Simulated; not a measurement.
## Geometry relaxation, with input and output: CoSi$_{2}$

CoSi$_{2}$ (3 atoms in the cell), computed with DFT PBEsol, scalar-relativistic, plane waves, PAW, no spin polarisation.

The structure was made by swapping elements on the sites of another compound; it need not be a known phase. It belongs to a series of runs on one base structure; here: Ni -> Co on all its sites, cell and atoms relaxed. Figures and captions count atoms from 1; the log counts them from 0 in places.

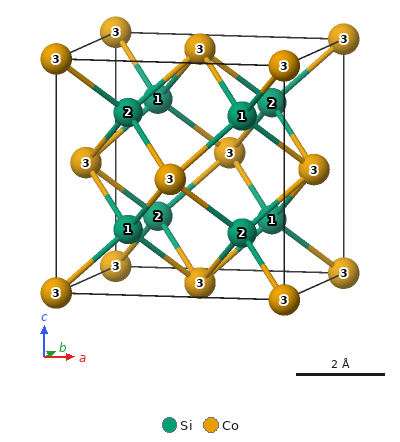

The starting structure (ball-and-stick view of the cell 4 times as large as that of the calculation, set on its symmetry axes, seen slightly off an axis; atoms are numbered from 1 in the order of the input). An atom can appear more than once, as a periodic image. Near neighbours in the periodic cell (some may lie outside the picture): Si has 4 Co at 2.34 Å; Co has 8 Si at 2.34 Å.

Input
```yaml
crystal:
  lattice:
    - [0.0, 2.7059346817, 2.7059346817]
    - [2.7059346817, 0.0, 2.7059346817]
    - [2.7059346817, 2.7059346817, 0.0]
  atoms:
    - { symbol: Si, position: [0.25, 0.25, 0.25] }
    - { symbol: Si, position: [0.75, 0.75, 0.75] }
    - { symbol: Co, position: [0.0, 0.0, 0.0] }
basis:
  ecutwfc: 420
kpoints:
  mp_grid: { grid: [6, 6, 6] }
hamiltonian:
  xc: pbesol
scf:
  occupations: { method: gaussian, width: 0.1 }
output:
  forces: true
  stress: true
  eigenvalues: true
relax:
  adjacent_minimum: "off"
  f_tol: 0.05
  max_steps: 60
  cell: { stress_tol: 0.5 }
```

Run on 1 thread of Arm Neoverse V1, 24 GiB of memory available, shared host.

Launched with:
```bash
dft run input.yaml --threads 1 --pin off --max-ram 2560MiB --backend cpu --events-out ev --progress --plain --runs-dir out
```

Output
```
Engine: dft, aarch64-unknown-linux-gnu
Pseudopotentials: kind: paw
Pseudopotential: Si, paw, valence charge 4, recommended cutoff 420 eV (normal), Si.paw
Pseudopotential: Co, paw, valence charge 17, recommended cutoff 420 eV (normal), Co.paw
Functional definition: PBEsol
  exchange = pbesol_x
  correlation = pbesol_c
Crystal: 3 atoms, lattice volume = 39.626 Å³
Basis set: ecut = 420 eV, 749 PW (Γ), exchange–correlation on 54×54×54 points (8 copies of the dense FFT grid, shifted against one another)
Bands: 17, of which v1, the nominal top of the filled ones, is band 13 counted from 1 (12 counted from 0)
Symmetry: 48 space group operations
Space group: Fm-3m (ITA 225), of the structure as read, at distance tolerance 3.4e-5 Å
k-points: 16 of 216
Non-local potential: Si, projectors of the file, l = 0: 2, l = 1: 2, l = 2: 2
Non-local potential: Co, projectors of the file, l = 0: 3, l = 1: 2, l = 2: 3, l = 3: 1
PAW form: soft (Blöchl's): semilocal exchange-correlation on the pseudo side does not see the compensation charge
PAW frozen core: Si, regenerated for the run's functional, and the local potential with it (the file was generated under x = pbe(κ = 0.804, μ = 0.2195149727645171), c = pbe(β = 0.06672455060314922))
PAW frozen core: Co, regenerated for the run's functional, and the local potential with it (the file was generated under x = pbe(κ = 0.804, μ = 0.2195149727645171), c = pbe(β = 0.06672455060314922))
PAW one-centre angular grid: Si, 110 points (default); XC on 64 Gauss nodes
PAW one-centre angular grid: Co, 590 points (default); XC on 64 Gauss nodes
Initial density: superposition of atomic densities (neutral atoms: chi_scale 0, normalization atom), corrected by the library's trained network
Initial wavefunctions: pseudopotential atomic-orbital guess
Functional: x = pbesol(κ = 0.804, μ = 0.12345679012345678), c = pbesol(β = 0.046)
SCF iter   1: F=—  HF=-6337.654381 eV  |F-HF|=—  |Δ(HF+E_count)|=         —  Δρ=1.49e-2  dr2=6.12e-2  ethr=1.77e-3  ⟨swp⟩=5.1  Hψ=1382  notcnv=0
preconditioner: auto → none  [insulator: Δε(μ)=0.342 eV  Ē_g=7.910 eV  σ=0.100 eV  W_gap=0.59  n_scr=14 (ndim 8)  ℏωp=24.3 eV  f_vac=0.002  D(μ)=1.78/eV (n_scr^D=14)  ε∞_Penn≈10.5]
SCF iter   2: F=—  HF=-6337.648974 eV  |F-HF|=—  |Δ(HF+E_count)|=   5.41e-3  Δρ=3.91e-3  dr2=5.53e-3  ethr=2.45e-4  ⟨swp⟩=1.9  Hψ=426  notcnv=0
SCF iter   3: F=—  HF=-6337.648661 eV  |F-HF|=—  |Δ(HF+E_count)|=   3.13e-4  Δρ=4.91e-4  dr2=8.62e-5  ethr=2.21e-5  ⟨swp⟩=1.2  Hψ=275  notcnv=0
SCF iter   4: F=—  HF=-6337.648699 eV  |F-HF|=—  |Δ(HF+E_count)|=   3.76e-5  Δρ=9.73e-5  dr2=1.49e-6  ethr=3.45e-7  ⟨swp⟩=2.2  Hψ=376  notcnv=0
iter 5 did not close the SCF: its close was put off for the readings that it lacked (scf_convergence_deferred on its scf_iter line)
SCF iter   5: F=-6337.648700 eV  HF=-6337.648700 eV  |F-HF|=8.67e-9  |Δ(HF+E_count)|=   1.54e-6  Δρ=7.81e-6  dr2=2.48e-8  ethr=5.96e-9  ⟨swp⟩=2.2  Hψ=397  notcnv=0
SCF iter   6: F=-6337.648700 eV  HF=-6337.648700 eV  |F-HF|=3.63e-10  |Δ(HF+E_count)|=   3.00e-9  Δρ=1.95e-6  dr2=1.08e-9  ethr=9.93e-11  ⟨swp⟩=3.0  Hψ=971  notcnv=0
SCF 1 converged in 6 iterations: F = -6337.648700 eV  dr2 = 1.08e-9
  greatest PAW one-centre occupation: 1.000 electrons in one spin orbital (limit 2), on the Co atom at site 2 (counted from 0), in its partial waves of l = 1
relax step   1: F+E_penalty+E_count = -6337.64870027 eV  Δ(F+E_penalty+E_count) = +0.000e0 eV  max|allowed force component| = 3.084e-17 eV/Å  Δτ_max = 0.0000 Å  P = -9.457 GPa  Ω = 39.626 Å³  (6 SCF iters, dr2 threshold 1.00e-7 eV, accepted)
Crystal: 3 atoms, lattice volume = 38.309 Å³
Basis set: ecut = 420 eV, 725 PW (Γ), exchange–correlation on 54×54×54 points (8 copies of the dense FFT grid, shifted against one another)
Initial density: handed on by an earlier stage of this run
Initial wavefunctions: those handed on with the density
iter 1 solved again at ethr=1.13e-5 eV; its pass at ethr=3.10e-3 eV (dr2=2.82e-3 eV) is discarded
SCF iter   1: F=—  HF=-6337.706270 eV  |F-HF|=—  |Δ(HF+E_count)|=         —  Δρ=2.94e-3  dr2=2.91e-3  ethr=1.13e-5  ⟨swp⟩=1.0  Hψ=1567  notcnv=0
preconditioner: auto → none  [insulator: Δε(μ)=0.381 eV  Ē_g=8.175 eV  σ=0.100 eV  W_gap=0.58  n_scr=14 (ndim 8)  ℏωp=24.7 eV  f_vac=0.000  D(μ)=1.76/eV (n_scr^D=14)  ε∞_Penn≈10.2]
SCF iter   2: F=—  HF=-6337.705420 eV  |F-HF|=—  |Δ(HF+E_count)|=   8.50e-4  Δρ=1.13e-3  dr2=5.19e-4  ethr=1.13e-5  ⟨swp⟩=2.1  Hψ=404  notcnv=0
SCF iter   3: F=—  HF=-6337.705305 eV  |F-HF|=—  |Δ(HF+E_count)|=   1.15e-4  Δρ=2.94e-4  dr2=2.91e-5  ethr=2.07e-6  ⟨swp⟩=2.0  Hψ=404  notcnv=0
SCF iter   4: F=—  HF=-6337.705307 eV  |F-HF|=—  |Δ(HF+E_count)|=   2.28e-6  Δρ=1.09e-4  dr2=2.29e-6  ethr=1.16e-7  ⟨swp⟩=3.0  Hψ=503  notcnv=0
iter 5 did not close the SCF: its close was put off for the readings that it lacked (scf_convergence_deferred on its scf_iter line)
SCF iter   5: F=-6337.705307 eV  HF=-6337.705307 eV  |F-HF|=2.08e-9  |Δ(HF+E_count)|=   6.21e-8  Δρ=4.45e-6  dr2=2.17e-9  ethr=9.17e-9  ⟨swp⟩=2.0  Hψ=425  notcnv=0
SCF iter   6: F=-6337.705307 eV  HF=-6337.705307 eV  |F-HF|=2.18e-11  |Δ(HF+E_count)|=  5.86e-10  Δρ=4.62e-7  dr2=3.69e-11  ethr=8.69e-12  ⟨swp⟩=1.2  Hψ=814  notcnv=0
SCF 2 converged in 6 iterations: F = -6337.705307 eV  dr2 = 3.69e-11
relax step   2: F+E_penalty+E_count = -6337.70530735 eV  Δ(F+E_penalty+E_count) = -5.661e-2 eV  max|allowed force component| = 7.864e-17 eV/Å  Δτ_max = 0.0000 Å  P = -3.984 GPa  Ω = 38.309 Å³  energy of the carried Pulay correction = +6.239e-4 eV  (6 SCF iters, dr2 threshold 3.00e-7 eV, accepted)
Crystal: 3 atoms, lattice volume = 37.405 Å³
iter 1 solved again at ethr=5.52e-6 eV; its pass at ethr=3.10e-3 eV (dr2=1.38e-3 eV) is discarded
SCF iter   1: F=—  HF=-6337.716446 eV  |F-HF|=—  |Δ(HF+E_count)|=         —  Δρ=2.06e-3  dr2=1.42e-3  ethr=5.52e-6  ⟨swp⟩=1.0  Hψ=1571  notcnv=0
preconditioner: auto → none  [insulator: Δε(μ)=0.386 eV  Ē_g=8.346 eV  σ=0.100 eV  W_gap=0.56  n_scr=14 (ndim 8)  ℏωp=25.0 eV  f_vac=0.000  D(μ)=1.71/eV (n_scr^D=14)  ε∞_Penn≈10.0]
SCF iter   2: F=—  HF=-6337.716039 eV  |F-HF|=—  |Δ(HF+E_count)|=   4.07e-4  Δρ=8.26e-4  dr2=2.60e-4  ethr=5.52e-6  ⟨swp⟩=2.1  Hψ=404  notcnv=0
SCF iter   3: F=—  HF=-6337.715994 eV  |F-HF|=—  |Δ(HF+E_count)|=   4.46e-5  Δρ=1.93e-4  dr2=1.17e-5  ethr=1.04e-6  ⟨swp⟩=2.1  Hψ=405  notcnv=0
SCF iter   4: F=—  HF=-6337.715997 eV  |F-HF|=—  |Δ(HF+E_count)|=   2.61e-6  Δρ=8.10e-5  dr2=1.24e-6  ethr=4.69e-8  ⟨swp⟩=2.6  Hψ=484  notcnv=0
iter 5 did not close the SCF: its close was put off for the readings that it lacked (scf_convergence_deferred on its scf_iter line)
SCF iter   5: F=-6337.715997 eV  HF=-6337.715997 eV  |F-HF|=8.14e-10  |Δ(HF+E_count)|=   2.40e-8  Δρ=2.90e-6  dr2=8.78e-10  ethr=4.95e-9  ⟨swp⟩=2.0  Hψ=425  notcnv=0
SCF iter   6: F=-6337.715997 eV  HF=-6337.715997 eV  |F-HF|=9.09e-12  |Δ(HF+E_count)|=  3.41e-10  Δρ=3.11e-7  dr2=1.37e-11  ethr=3.51e-12  ⟨swp⟩=1.1  Hψ=807  notcnv=0
SCF 3 converged in 6 iterations: F = -6337.715997 eV  dr2 = 1.37e-11
relax step   3: F+E_penalty+E_count = -6337.71599655 eV  Δ(F+E_penalty+E_count) = -1.069e-2 eV  max|allowed force component| = 1.449e-16 eV/Å  Δτ_max = 0.0000 Å  P = +0.453 GPa  Ω = 37.405 Å³  energy of the carried Pulay correction = +1.065e-3 eV  (6 SCF iters, dr2 threshold 3.00e-7 eV, accepted)
Initial wavefunctions: pseudopotential atomic-orbital guess (no wavefunctions were taken with the density)
iter 1 solved again at ethr=8.80e-7 eV; its pass at ethr=3.10e-3 eV (dr2=2.20e-4 eV) is discarded
SCF iter   1: F=—  HF=-6337.715182 eV  |F-HF|=—  |Δ(HF+E_count)|=         —  Δρ=1.99e-4  dr2=2.24e-6  ethr=8.80e-7  ⟨swp⟩=3.0  Hψ=2060  notcnv=0
preconditioner: auto → none  [insulator: Δε(μ)=0.387 eV  Ē_g=8.341 eV  σ=0.100 eV  W_gap=0.56  n_scr=14 (ndim 8)  ℏωp=25.0 eV  f_vac=0.000  D(μ)=1.71/eV (n_scr^D=14)  ε∞_Penn≈10.0]
SCF iter   2: F=—  HF=-6337.715186 eV  |F-HF|=—  |Δ(HF+E_count)|=   3.89e-6  Δρ=1.02e-4  dr2=6.63e-7  ethr=8.96e-9  ⟨swp⟩=1.6  Hψ=343  notcnv=0
SCF iter   3: F=—  HF=-6337.715186 eV  |F-HF|=—  |Δ(HF+E_count)|=   6.73e-8  Δρ=9.97e-6  dr2=1.63e-8  ethr=2.65e-9  ⟨swp⟩=2.0  Hψ=288  notcnv=0
iter 4 did not close the SCF: its close was put off for the readings that it lacked (scf_convergence_deferred on its scf_iter line)
SCF iter   4: F=-6337.715186 eV  HF=-6337.715186 eV  |F-HF|=6.91e-11  |Δ(HF+E_count)|=   2.55e-9  Δρ=1.08e-6  dr2=1.05e-10  ethr=6.51e-11  ⟨swp⟩=2.6  Hψ=428  notcnv=0
iter 5 did not close the SCF: its close was put off for the readings that it lacked (scf_convergence_deferred on its scf_iter line)
SCF iter   5: F=-6337.715186 eV  HF=-6337.715186 eV  |F-HF|=4.55e-12  |Δ(HF+E_count)|=  1.73e-10  Δρ=1.90e-7  dr2=7.87e-12  ethr=1.00e-12  ⟨swp⟩=2.2  Hψ=402  notcnv=0
SCF iter   6: F=-6337.715186 eV  HF=-6337.715186 eV  |F-HF|=2.73e-12  |Δ(HF+E_count)|=  6.37e-12  Δρ=5.35e-8  dr2=5.32e-13  ethr=1.00e-12  ⟨swp⟩=1.1  Hψ=623  notcnv=0
SCF 4 converged in 6 iterations: F = -6337.715186 eV  dr2 = 5.32e-13
relax step   4: F+E_penalty+E_count = -6337.71518579 eV  Δ(F+E_penalty+E_count) = +8.108e-4 eV  max|allowed force component| = 8.018e-17 eV/Å  Δτ_max = 0.0000 Å  P = +0.417 GPa  Ω = 37.405 Å³  stress off target by 4.17e-1 GPa  SCF on the basis re-selected at this cell (its energy is not comparable with the rows above)  (6 SCF iters)
```

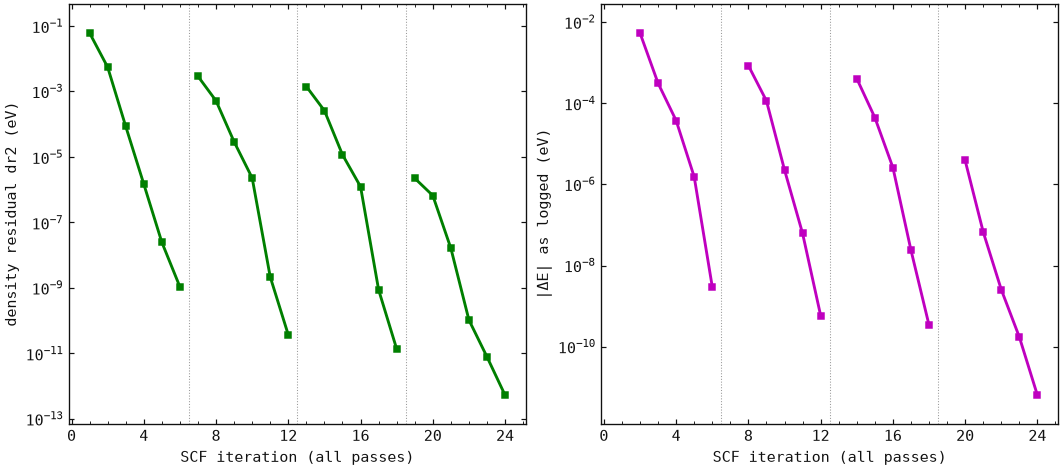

Convergence of the self-consistent field: density residual dr2 and size of the energy change against the SCF iteration. The dotted lines part the SCF passes of the relaxation: geometry steps, rejected trials and re-solves on a re-selected basis. The passes take 6, 6, 6 and 6 iterations.

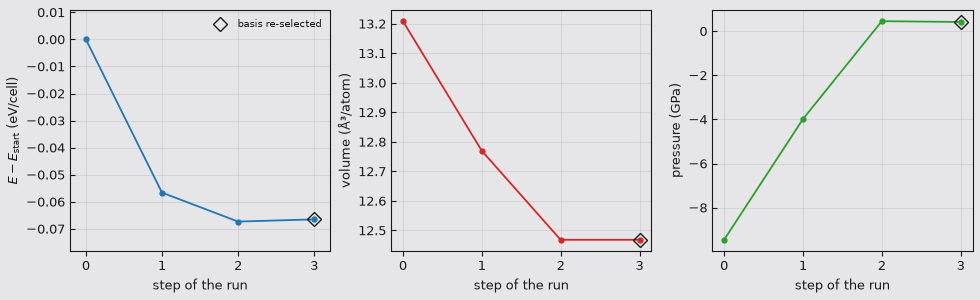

Progress of the relaxation, step by step (the first geometry is step 0 here and step 1 in the log).

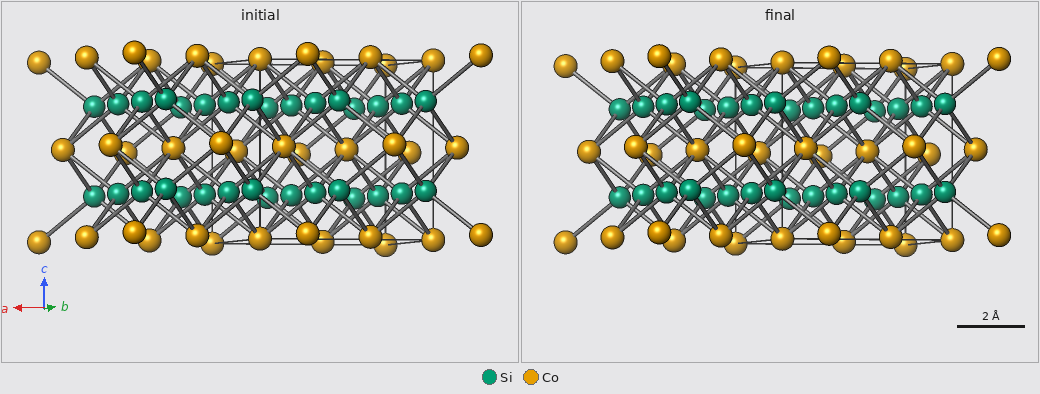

Before (left) and after (right) the relaxation, at one scale (ball-and-stick view of the cell 4 times as large as that of the calculation, set on its symmetry axes, repeated 2 × 2 × 1, seen at an oblique angle). The atoms keep their places relative to the cell (all moves are under 0.005 Å). The volume changes by −5.6 %, with a = b = c 5.412 → 5.309 Å (−1.9 %). Distances before and after: Si1–Co3 2.343 → 2.299 Å. The space group stays Fm-3m (No. 225). The energy falls by 67.3 meV per cell of the calculation in 2 geometry steps. All forces vanish by symmetry, so only the cell relaxes. Pressure: −9.46 GPa at the start and 0.42 GPa at the end. A last SCF at the same geometry on a re-selected plane-wave basis shifts the energy by +0.8 meV per cell of the calculation. (Atoms are counted from 1 in the order of the input.)

```
basis re-selected at this cell: Δ(F+E_penalty+E_count) = +8.108e-4 eV, ΔP = -0.036 GPa vs the last step (what re-selecting the basis moved, of the pressure what is left beyond the Pulay correction that the steps carried, after the strain that the cell walked since its last selection, with what the two solves' SCF thresholds leave and, on support functions, any second-order correction that the steps lacked; it is no measure of the basis error at this ecutwfc). This SCF's stress stands 4.17e-1 GPa from its target on what of the cell is left free (relax.cell.stress_tol is 5.00e-1 GPa) and its largest allowed force component is 8.02e-17 eV/Å (relax.f_tol is 5.00e-2 eV/Å): within both
SCF converged after 6 iterations
Free energy (F): -6337.715186 eV
Harris-Foulkes:  -6337.715186 eV  (|F-HF|=2.73e-12)
Internal energy: -6337.706648 eV  (E = F + TS)
E sigma→0 (E₀):  -6337.710917 eV
Entropy (-TS):   -0.008538 eV (-2.846 meV/atom)
Fermi energy:    13.356439 eV
--- Per-component energies (eV) ---
  E_band       = -276.118548
  E_kinetic    = 549.892919
  E_local      = -4067.425954  (includes V_loc(G=0)·N_el)
  E_nonlocal   = 503.930355
  E_hartree    = 1769.622955
  E_xc         = -272.908106
  E_vxc        = -305.988859  (∫ρ·V_xc dr)
  E_paw        = -2481.965046  (= ΣΔE_a)
  E_vpaw       = -495.772960  (= ΣTr[D̂ρ^β])
  E_aug_tail   = 0.000092  (compensation charges beyond the density's cutoff)
  E_ewald      = -2339.105405
  E_core_change = 0.251541  (= ΣΔE_core)
  E_smearing   = -0.008538  (= −TS)
  E_closure    = 0.000000  (closes the sum)
  Σ components = -6337.715186   (vs F -6337.715186, Δ=0.00e0)
--- Forces (eV/Å), atoms counted from 1 ---
  atom   1  Si    -0.00000000     0.00000000    -0.00000000
  atom   2  Si     0.00000000     0.00000000     0.00000000
  atom   3  Co    -0.00000000     0.00000000     0.00000000
  max |Σ_I F_I| component: 6.48e-17 eV/Å
--- Stress (GPa, compression-positive) ---
        0.417145      -0.000000       0.000000
       -0.000000       0.417145       0.000000
       -0.000000      -0.000000       0.417145
  P = ⅓ Tr σ = 0.4171 GPa (4.171 kbar)
--- Band table (eV; the first three rows and the last of 16) ---
  k-point 0: bands = ["-81.2702", "-44.7312", "-44.7312", "-44.7312", "-0.1254", "9.0066", "9.0066", "9.0066", "11.2244", "11.2244", "14.2527", "16.6279", "16.6279", "16.6279", "16.7725", "16.7725", "16.7725"]
  k-point 1: bands = ["-81.2702", "-44.7319", "-44.7313", "-44.7313", "0.3042", "8.0739", "9.1506", "9.1506", "11.1181", "11.1181", "13.3994", "15.1951", "15.1951", "15.2069", "17.6697", "17.6697", "18.3318"]
  k-point 2: bands = ["-81.2702", "-44.7333", "-44.7315", "-44.7315", "1.5561", "5.9475", "9.4133", "9.4133", "11.1499", "11.1499", "11.5420", "13.6782", "13.6782", "15.9308", "16.9435", "16.9435", "17.7424"]
  k-point 15: bands = ["-81.2701", "-44.7335", "-44.7326", "-44.7322", "4.5088", "5.6832", "6.3725", "7.9083", "10.3955", "11.0594", "11.1773", "11.6866", "12.3557", "15.8010", "17.5994", "18.6064", "21.7407"]
--- Relaxed structure (3 steps of the walk, 3 accepted, 1 SCFs on fresh bases) ---
  F+E_penalty+E_count = -6337.71518579 eV   max|allowed force component| = 8.018e-17 eV/Å   (the final SCF, on the basis selected at the relaxed cell)
  cell:  # Å, volume = 37.4047 Å³
    - [-3.694144723849302e-34, 2.6543937116814997, 2.6543937116814997]
    - [2.6543937116814997, -2.2929174148030154e-34, 2.6543937116814997]
    - [2.6543937116814997, 2.6543937116814997, -2.6750703172701844e-34]
  atoms:
    - { symbol: Si, position: [0.25, 0.25, 0.25] }
    - { symbol: Si, position: [0.75, 0.75, 0.75] }
    - { symbol: Co, position: [1.2480214996569579e-34, -1.8015993529701433e-34, -3.4845748802303195e-35] }
```

Trajectory as extended XYZ (Å, eV, eV/Å), 4 frames, from step=1 to step=4
```
3
Lattice="0.0000 2.7059 2.7059 2.7059 0.0000 2.7059 2.7059 2.7059 0.0000" Properties=species:S:1:pos:R:3:forces:R:3 step=1 energy=-6337.64870 pressure_GPa=-9.46
Si    1.3530    1.3530    1.3530    0.0000   0.0000   0.0000
Si    4.0589    4.0589    4.0589    0.0000   0.0000   0.0000
Co    0.0000    0.0000    0.0000    0.0000   0.0000   0.0000
3
Lattice="0.0000 2.6756 2.6756 2.6756 0.0000 2.6756 2.6756 2.6756 0.0000" Properties=species:S:1:pos:R:3:forces:R:3 step=2 energy=-6337.70531 pressure_GPa=-3.98
Si    1.3378    1.3378    1.3378    0.0000   0.0000   0.0000
Si    4.0134    4.0134    4.0134    0.0000   0.0000   0.0000
Co    0.0000    0.0000    0.0000    0.0000   0.0000   0.0000
3
Lattice="0.0000 2.6544 2.6544 2.6544 0.0000 2.6544 2.6544 2.6544 0.0000" Properties=species:S:1:pos:R:3:forces:R:3 step=3 energy=-6337.71600 pressure_GPa=0.45
Si    1.3272    1.3272    1.3272    0.0000   0.0000   0.0000
Si    3.9816    3.9816    3.9816    0.0000   0.0000   0.0000
Co    0.0000    0.0000    0.0000    0.0000   0.0000   0.0000
3
Lattice="0.0000 2.6544 2.6544 2.6544 0.0000 2.6544 2.6544 2.6544 0.0000" Properties=species:S:1:pos:R:3:forces:R:3 step=4 energy=-6337.71519 pressure_GPa=0.42
Si    1.3272    1.3272    1.3272    0.0000   0.0000   0.0000
Si    3.9816    3.9816    3.9816    0.0000   0.0000   0.0000
Co    0.0000    0.0000    0.0000    0.0000   0.0000   0.0000
```

Key numbers

- outcome: converged
- space group (tolerance 0.01 Å): Fm-3m (225)
- electrons treated: 25
- free energy: −6337.7152 eV
- Fermi energy: 13.356 eV
- gap on the k-point mesh: none (metallic)
- pressure: 0.42 GPa
- final volume: 37.40 Å³
- largest force (length of the vector) at the end: under 0.001 eV/Å
- final cell: a = 3.754 Å, b = 3.754 Å, c = 3.754 Å, α = 60.00°, β = 60.00°, γ = 60.00°
- wall time: 4.1 s
- peak memory: 0.29 GiB

Remarks

The run has no spin polarisation, so a magnetic state may lie lower.
